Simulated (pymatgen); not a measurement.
# X-ray and neutron powder patterns of CaCo₂O₄

CaCo₂O₄, cubic, space group Fd3̄m (No. 227); a = 8.478 Å (computed by DFT). Both patterns were computed from this one structure by kinematic theory, for Cu Kα radiation (1.5418 Å) and neutrons of 2.0775 Å (nuclear scattering alone). The axis Q = 4π sin θ/λ doesn’t depend on the wavelength, so lines of the same planes stand at the same place.

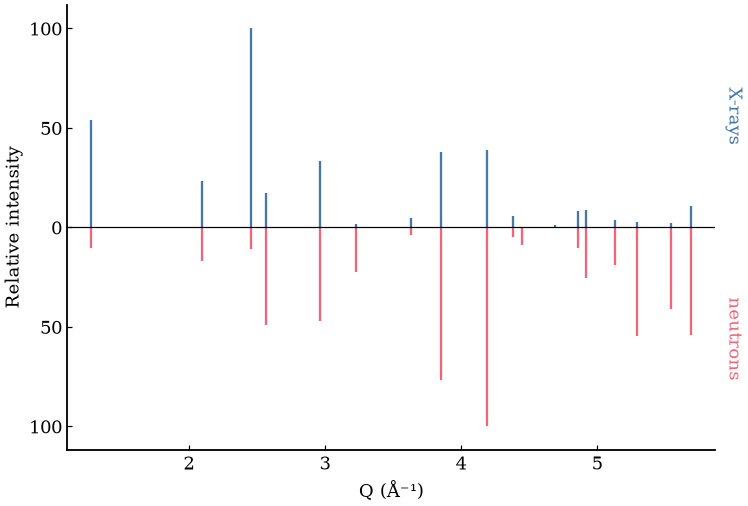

In the range that both cover, (311) (d = 2.556 Å) is the strongest line with X-rays and (440) (d = 1.499 Å) with neutrons. (440) goes from 39 % with X-rays to 100 % with neutrons. (311) goes from 100 % with X-rays to 11 % with neutrons. X-rays scatter from electrons, so Co with 27 of them outweighs O with 8, and the atoms' scattering falls off towards high Q. Neutrons scatter from nuclei, without such a fall-off, and with scattering lengths that have nothing to do with the number of electrons: 2.5 fm for Co, 4.7 fm for Ca and 5.8 fm for O. The X-ray pattern was computed with B factors of 1.2 to 1.8 Å², the neutron pattern with the atoms at rest. Both patterns are scaled to their strongest line in the range shown; lines under about 0.5 % are missing. The structure is taken as given: this run doesn't tell whether it is the form that the compound takes at room conditions.

Measured cost of the runs behind these results (pymatgen, CaCo2O4), all on 1 thread of Arm Neoverse N1, shared host:

| run | wall time |
| --- | --- |
| X-ray powder pattern | 2.1 s |
| neutron powder pattern | 2.1 s |
